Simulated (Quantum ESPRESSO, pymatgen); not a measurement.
# Ba2CoWO6: is the PBEsol cell converged?, part 2 of 2

The experiment: a structure determination of Ba2CoWO6 (Journal of Applied Physics 38 1459 1967; from the Crystallography Open Database) gives coordinates of symmetry Fm-3m and, in the standard setting, a = 8.1030 Å; the temperature isn't stated. Of 1 other database entry left by a screen for date, conditions and known doubts (one for each paper, copies merged, outliers from papers on other subjects dropped), 1 agrees within 0.3 % on the edges; its volume differs by +0.2 %. The runs start from another database entry of the same phase, one of these (a = 8.1080 Å). The calculations give a static lattice, without the thermal and zero-point expansion that the measured cell holds, so a cell somewhat smaller than measured can be the better one. Measured, Ba2CoWO6 is antiferromagnetic below 14 K (arxiv:2408.08680), and the spin runs start from parallel moments. Before PBEsol is judged against this, how far do numerical settings move its result?

Plane-wave DFT relaxations.

So far. Step 3 (PBEsol, cutoff 735 eV): PBEsol, cutoff 735 eV: volume error -2.4 %, against -2.6 % for PBEsol; the edges move by 0.07 % at most. Step 4 (PBEsol, k-mesh 4×4×4): PBEsol, k-mesh 4×4×4: volume error -2.6 %, against -2.6 % for PBEsol; the edges move by 0.00 % at most.

### Step 5. PBEsol, cutoff 408 eV

Level of this step: DFT, PBEsol, plane waves, GBRV 1.5 ultrasoft potentials, scalar-relativistic, ferromagnetic start, cell and ions relaxed at zero pressure, no thermal or zero-point expansion (Quantum ESPRESSO).

This run takes the base input with another plane-wave cutoff, for wavefunctions and density alike. Stress converges more slowly with the basis than energy does, so cells feel a low cutoff first.

Input file pw.in:

```
&control
  calculation = 'vc-relax'
  pseudo_dir = './'
  outdir = './tmp'
  disk_io = 'none'
  tstress = .true.
  tprnfor = .true.
  forc_conv_thr = 3.89e-04
  etot_conv_thr = 1.0e-4
  nstep = 60
/
&system
  ibrav = 0
  nat = 10
  ntyp = 4
  ecutwfc = 30
  ecutrho = 180
  occupations = 'smearing'
  smearing = 'fd'
  degauss = 0.00367
  nspin = 2
  starting_magnetization(2) = 0.40
/
&electrons
  conv_thr = 5.0e-08
  mixing_beta = 0.4
  electron_maxstep = 120
/
&ions
/
&cell
  press_conv_thr = 0.15
/
ATOMIC_SPECIES
  Ba 137.327 ba_pbesol_v1.uspp.F.UPF
  Co 58.933 co_pbesol_v1.2.uspp.F.UPF
  W 183.840 w_pbesol_v1.2.uspp.F.UPF
  O 15.999 o_pbesol_v1.2.uspp.F.UPF
CELL_PARAMETERS angstrom
  0.00000000 4.05399500 4.05399500
  4.05399500 0.00000000 4.05399500
  4.05399500 4.05399500 0.00000000
ATOMIC_POSITIONS crystal
  Ba 0.25000000 0.25000000 0.25000000
  Ba 0.75000000 0.75000000 0.75000000
  Co 0.00000000 0.00000000 0.00000000
  W 0.50000000 0.50000000 0.50000000
  O 0.73750000 0.26250000 0.26250000
  O 0.26250000 0.73750000 0.26250000
  O 0.26250000 0.73750000 0.73750000
  O 0.73750000 0.26250000 0.73750000
  O 0.26250000 0.26250000 0.73750000
  O 0.73750000 0.73750000 0.26250000
K_POINTS automatic
  6 6 6 0 0 0
```

Launch:

```sh
OMP_NUM_THREADS=1 mpirun -n 4 pw.x -nk 4 -in pw.in > pw.x.log
```

The program printed:

```text
[banner, memory and clock lines left out]
Program PWSCF v.7.5 starts

          URL

     Message from routine setup:
     using ibrav=0 with symmetry is DISCOURAGED, use correct ibrav instead

     G-vector sticks info

     bravais-lattice index     =            0
     lattice parameter (alat)  =      10.8342  a.u.
     unit-cell volume          =     899.2413 (a.u.)^3
     number of atoms/cell      =           10
[...]
Computing stress (Cartesian axis) and pressure

     negative rho (up, down):  1.147E-01 1.148E-01
          total   stress  (Ry/bohr**3)                   (kbar)     P=      -56.23
[...]
0.00000000  -0.00038223   0.00000000            0.00      -56.23        0.00
  -0.00000000   0.00000000  -0.00038223           -0.00        0.00      -56.23

     Message from routine punch:
     Nothing written, as per user request (disk_io='none')

     [... timings left out ...]
[key lines of the parts left out:]
!    total energy              =    -791.76112512 Ry
total magnetization       =     3.00 Bohr mag/cell
the Fermi energy is    13.4726 ev
convergence has been achieved in  13 iterations
```

The job ended after 2.9 min (4 MPI ranks of Arm Neoverse V2, shared host; peak memory 0.77 GiB).

Conventional cell: a = 7.9083 Å (-2.40 %); volume 12.365 Å³ an atom; total moment 3.00 μB a primitive cell.

The last calculation, on a fresh basis, leaves -5.62 GPa. So large a residue means that the walk and the final basis disagree, and the cell can't be trusted at this setting.

PBEsol, cutoff 408 eV: volume error -7.0 %, against -2.6 % for PBEsol; the edges move by 1.53 % at most.

It is left out of the comparison.

### Step 6. PBEsol, k-mesh 8×8×8

This run takes the base input with another k-mesh, to see whether the cell has converged in Brillouin-zone sampling.

pw.in, as its differences from that of step 5:

```diff
@@ -15,4 +15,4 @@
   ntyp = 4
-  ecutwfc = 30
-  ecutrho = 180
+  ecutwfc = 40
+  ecutrho = 240
   occupations = 'smearing'
@@ -54,2 +54,2 @@
 K_POINTS automatic
-  6 6 6 0 0 0
+  8 8 8 0 0 0
```

The program printed:

```text
[banner, memory and clock lines left out]
Program PWSCF v.7.5 starts

          URL

     Message from routine setup:
     using ibrav=0 with symmetry is DISCOURAGED, use correct ibrav instead

     G-vector sticks info

     bravais-lattice index     =            0
     lattice parameter (alat)  =      10.8342  a.u.
     unit-cell volume          =     899.2413 (a.u.)^3
     number of atoms/cell      =           10
[...]
Computing stress (Cartesian axis) and pressure

     negative rho (up, down):  1.193E-01 1.193E-01
          total   stress  (Ry/bohr**3)                   (kbar)     P=       -0.56
[...]
-0.00000000  -0.00000384  -0.00000000           -0.00       -0.56       -0.00
  -0.00000000  -0.00000000  -0.00000384           -0.00       -0.00       -0.56

     Message from routine punch:
     Nothing written, as per user request (disk_io='none')

     [... timings left out ...]
[key lines of the parts left out:]
!    total energy              =    -791.87917016 Ry
total magnetization       =     3.00 Bohr mag/cell
the Fermi energy is    12.6448 ev
convergence has been achieved in  14 iterations
```

It took 7.9 min on 4 MPI ranks; peak memory 1.1 GiB; 31 min of CPU time.

Conventional cell: a = 8.0312 Å (-0.89 %); volume 12.950 Å³ an atom; total moment 3.00 μB a primitive cell.

PBEsol, k-mesh 8×8×8: volume error -2.6 %, against -2.6 % for PBEsol; the edges move by 0.00 % at most.

### Step 7. PBEsol (QE, PseudoDojo)

Quantum ESPRESSO runs PBEsol again with another set of potentials, PseudoDojo 0.4.1 norm-conserving, and a cutoff of 1143 eV that wasn't tested.

pw.in, as its differences from that of step 6:

```diff
@@ -15,4 +15,4 @@
   ntyp = 4
-  ecutwfc = 40
-  ecutrho = 240
+  ecutwfc = 84
+  ecutrho = 336
   occupations = 'smearing'
@@ -34,6 +34,6 @@
 ATOMIC_SPECIES
-  Ba 137.327 ba_pbesol_v1.uspp.F.UPF
-  Co 58.933 co_pbesol_v1.2.uspp.F.UPF
-  W 183.840 w_pbesol_v1.2.uspp.F.UPF
-  O 15.999 o_pbesol_v1.2.uspp.F.UPF
+  Ba 137.327 Ba.upf
+  Co 58.933 Co.upf
+  W 183.840 W.upf
+  O 15.999 O.upf
 CELL_PARAMETERS angstrom
@@ -54,2 +54,2 @@
 K_POINTS automatic
-  8 8 8 0 0 0
+  6 6 6 0 0 0
```

The program printed:

```text
[banner, memory and clock lines left out]
Program PWSCF v.7.5 starts

          URL

     Message from routine setup:
     using ibrav=0 with symmetry is DISCOURAGED, use correct ibrav instead

     G-vector sticks info

     bravais-lattice index     =            0
     lattice parameter (alat)  =      10.8342  a.u.
     unit-cell volume          =     899.2413 (a.u.)^3
     number of atoms/cell      =           10
[...]
Computing stress (Cartesian axis) and pressure

          total   stress  (Ry/bohr**3)                   (kbar)     P=       -1.68
[...]
0.00000000  -0.00001145   0.00000000            0.00       -1.68        0.00
   0.00000000   0.00000000  -0.00001145            0.00        0.00       -1.68

     Message from routine punch:
     Nothing written, as per user request (disk_io='none')

     [... timings left out ...]
[key lines of the parts left out:]
!    total energy              =    -768.27995172 Ry
total magnetization       =     3.00 Bohr mag/cell
the Fermi energy is    12.6716 ev
convergence has been achieved in  14 iterations
```

Elapsed: 7 min, on 4 MPI ranks; peak memory 1.1 GiB; 28 min of CPU time.

Conventional cell: a = 8.0188 Å (-1.04 %); volume 12.890 Å³ an atom; total moment 3.00 μB a primitive cell.

PBEsol (QE, PseudoDojo): volume error -3.1 %, against -2.6 % for PBEsol; the edges move by 0.15 % at most.

### Step 8. PBEsol, at most 3 SCF cycles

The next run changes the settings shown in the input.

pw.in, as its differences from that of step 7:

```diff
@@ -9,3 +9,3 @@
   etot_conv_thr = 1.0e-4
-  nstep = 60
+  nstep = 30
 /
@@ -15,4 +15,4 @@
   ntyp = 4
-  ecutwfc = 84
-  ecutrho = 336
+  ecutwfc = 40
+  ecutrho = 240
   occupations = 'smearing'
@@ -26,3 +26,3 @@
   mixing_beta = 0.4
-  electron_maxstep = 120
+  electron_maxstep = 3
 /
@@ -34,6 +34,6 @@
 ATOMIC_SPECIES
-  Ba 137.327 Ba.upf
-  Co 58.933 Co.upf
-  W 183.840 W.upf
-  O 15.999 O.upf
+  Ba 137.327 ba_pbesol_v1.uspp.F.UPF
+  Co 58.933 co_pbesol_v1.2.uspp.F.UPF
+  W 183.840 w_pbesol_v1.2.uspp.F.UPF
+  O 15.999 o_pbesol_v1.2.uspp.F.UPF
 CELL_PARAMETERS angstrom
```

The program printed:

```text
[banner, memory and clock lines left out]
Program PWSCF v.7.5 starts

          URL

     Message from routine setup:
     using ibrav=0 with symmetry is DISCOURAGED, use correct ibrav instead

     G-vector sticks info

     bravais-lattice index     =            0
     lattice parameter (alat)  =      10.8342  a.u.
     unit-cell volume          =     899.2413 (a.u.)^3
     number of atoms/cell      =           10
     number of atomic types    =            4
     number of electrons       =        87.00
     number of Kohn-Sham states=           53
     kinetic-energy cutoff     =      40.0000  Ry
     charge density cutoff     =     240.0000  Ry
     scf convergence threshold =      5.0E-08
     mixing beta               =       0.4000
     number of iterations used =            8  plain     mixing
     energy convergence thresh.=      1.0E-04
     force convergence thresh. =      3.9E-04
     press convergence thresh. =      1.5E-01
     Exchange-correlation= SLA  PW   PSX  PSC
                           (   1   4  10   8   0   0   0)
     nstep                     =           30

     celldm(1)=  10.834206  celldm(2)=   0.000000  celldm(3)=   0.000000
     celldm(4)=   0.000000  celldm(5)=   0.000000  celldm(6)=   0.000000

     crystal axes: (cart. coord. in units of alat)
               a(1) = (   0.000000   0.707107   0.707107 )
               a(2) = (   0.707107   0.000000   0.707107 )
               a(3) = (   0.707107   0.707107   0.000000 )

     reciprocal axes: (cart. coord. in units 2 pi/alat)
               b(1) = ( -0.707107  0.707107  0.707107 )
               b(2) = (  0.707107 -0.707107  0.707107 )
               b(3) = (  0.707107  0.707107 -0.707107 )

     PseudoPot. # 1 for Ba read from file:
     ./ba_pbesol_v1.uspp.F.UPF
     Pseudo is Ultrasoft + core correction, Zval = 10.0
     Generated by new atomic code, or converted to UPF format
     Using radial grid of  907 points,  7 beta functions with:
                l(1) =   0
                l(2) =   0
                l(3) =   1
[...]
Q(r) pseudized with  6 coefficients,  rinner =    1.700   1.700   1.700
                                                       1.700   1.700   1.700
                                                       1.700

     PseudoPot. # 2 for Co read from file:
     ./co_pbesol_v1.2.uspp.F.UPF
     Pseudo is Ultrasoft + core correction, Zval = 17.0
     Generated by new atomic code, or converted to UPF format
     Using radial grid of  863 points,  6 beta functions with:
[...]
Q(r) pseudized with  8 coefficients,  rinner =    1.200   1.200   1.200
                                                       1.200   1.200

     PseudoPot. # 3 for W  read from file:
     ./w_pbesol_v1.2.uspp.F.UPF
[...]
atomic species   magnetization
     Ba              0.000
     Co              0.400
     W               0.000
     O               0.000

     48 Sym. Ops., with inversion, found

   Cartesian axes

     site n.     atom                  positions (alat units)
         1        Ba     tau(   1) = (   0.3535534   0.3535534   0.3535534  )
         2        Ba     tau(   2) = (   1.0606602   1.0606602   1.0606602  )
         3        Co     tau(   3) = (   0.0000000   0.0000000   0.0000000  )
         4        W      tau(   4) = (   0.7071068   0.7071068   0.7071068  )
         5        O      tau(   5) = (   0.3712311   0.7071068   0.7071068  )
         6        O      tau(   6) = (   0.7071068   0.3712311   0.7071068  )
         7        O      tau(   7) = (   1.0429825   0.7071068   0.7071068  )
         8        O      tau(   8) = (   0.7071068   1.0429825   0.7071068  )
         9        O      tau(   9) = (   0.7071068   0.7071068   0.3712311  )
        10        O      tau(  10) = (   0.7071068   0.7071068   1.0429825  )

     number of k points=    16  Fermi-Dirac smearing, width (Ry)=  0.0037
     [... k-point list left out ...]

     Dense  grid:    56737 G-vectors     FFT dimensions: (  54,  54,  54)

     Smooth grid:    30731 G-vectors     FFT dimensions: (  45,  45,  45)

     Check: negative core charge=   -0.000006
     Generating pointlists ...
     new r_m :   0.2064 (alat units)  2.2360 (a.u.) for type    1
     new r_m :   0.1531 (alat units)  1.6591 (a.u.) for type    2
     new r_m :   0.1385 (alat units)  1.5011 (a.u.) for type    3
     new r_m :   0.1385 (alat units)  1.5011 (a.u.) for type    4

     Initial potential from superposition of free atoms

     starting charge      85.8720, renormalised to      87.0000

     negative rho (up, down):  1.280E-01 1.280E-01
     Starting wfcs are   76 randomized atomic wfcs

     per-process dynamical memory:   118.7 Mb

     Self-consistent Calculation

     iteration #  1     ecut=    40.00 Ry     beta= 0.40
     Davidson diagonalization with overlap
     ethr =  1.00E-02,  avg # of iterations =  2.0

     negative rho (up, down):  1.239E-01 1.236E-01

     total energy              =    -790.53353781 Ry
     estimated scf accuracy    <       3.92204282 Ry

     total magnetization       =     3.05 Bohr mag/cell
     absolute magnetization    =     4.23 Bohr mag/cell

     iteration #  2     ecut=    40.00 Ry     beta= 0.40
     Davidson diagonalization with overlap
     ethr =  4.51E-03,  avg # of iterations =  3.2

     negative rho (up, down):  1.233E-01 1.230E-01

     total energy              =    -790.45353402 Ry
     estimated scf accuracy    <       8.56580253 Ry

     total magnetization       =     1.25 Bohr mag/cell
     absolute magnetization    =     1.44 Bohr mag/cell

     iteration #  3     ecut=    40.00 Ry     beta= 0.40
     Davidson diagonalization with overlap
     ethr =  4.51E-03,  avg # of iterations =  2.0

     negative rho (up, down):  1.226E-01 1.225E-01

     total energy              =    -791.39010216 Ry
     estimated scf accuracy    <       4.24751474 Ry

     total magnetization       =     3.85 Bohr mag/cell
     absolute magnetization    =     5.27 Bohr mag/cell

     End of self-consistent calculation

     convergence NOT achieved after   3 iterations: stopping
     Message from routine punch:
     Nothing written, as per user request (disk_io='none')

     [... timings left out ...]
```

Wall time 15 s (4 MPI ranks); peak memory 0.7 GiB.

No converged result was reached; the numbers in the log don't describe the system.

The fault put into the input: too few SCF iterations (max_iter = 3).

No self-consistent density was reached, so no force or stress could be trusted. The cure is the default iteration limit.

### Step 9. Side by side

```tsv
run	Δa (%)	ΔV (%)	largest atom shift from the start (Å)	wall time
PBEsol	-0.89	-2.6	0.031	4.1 min
PBEsol, cutoff 735 eV	-0.82	-2.4	0.030	7.4 min
PBEsol, k-mesh 4×4×4	-0.89	-2.6	0.032	2.7 min
PBEsol, k-mesh 8×8×8	-0.89	-2.6	0.031	7.9 min
PBEsol (QE, PseudoDojo)	-1.04	-3.1	0.027	7 min
```

Shifts are changes of fractional coordinates times the final cell. Quantum ESPRESSO times are on 4 MPI ranks of Arm Neoverse V2, shared host.

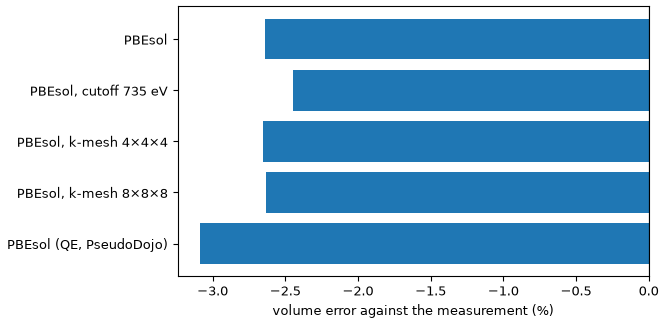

Volume error of each run; bars to the left are cells smaller than measured.

### Step 10. Summary of results

- measured volume: 13.301 Å³ an atom
- PBEsol, base settings: 12.950 Å³ an atom (-2.6 %)
- range over the runs of the table: -3.1 to -2.4 %

**Reading.** Among the runs of the table, settings and potentials move the PBEsol volume by 0.4 points at most (PBEsol (QE, PseudoDojo)) and single edges by 0.15 %, against a volume error of -2.6 % in the base run. A denser mesh and a higher cutoff move no edge by more than 0.07 %. With other potentials the volume differs by -0.4 points (PBEsol (QE, PseudoDojo)); their own cutoffs and meshes weren't tested, so this compares set-ups and not programs. Thermal and zero-point motion add to the measured volume, from a few tenths of a percent in stiff or open networks to a few percent in soft salts, soft metals and crystals of the lightest elements. A static lattice lacks it, so the fair target lies below the measured volume, by an amount that wasn't calculated. The other entries differ from the reference by up to 0.2 % in volume. Measured, Ba2CoWO6 is antiferromagnetic below 14 K (arxiv:2408.08680), so the room-temperature cell is that of the paramagnetic state. The ferromagnetic start is therefore the wrong order, and the errors mix the functional with it. No run shown here has spin-orbit coupling, which can matter for elements this heavy. The series held 9 more runs that this account leaves out, of which 1 used unsound settings on purpose. Their results may lie outside the ranges given here.

[Logs are printed without paths, hosts, clocks, repeated set-up lines and the standing remarks that a program may print on its own settings, such as how far it seeks lower states.]

[Hosts, paths, dates, database ids (printed as entryN), source tags and the programs' standing remarks are cut or masked in the printed files.]

[Quantum ESPRESSO's closing line is left out.]
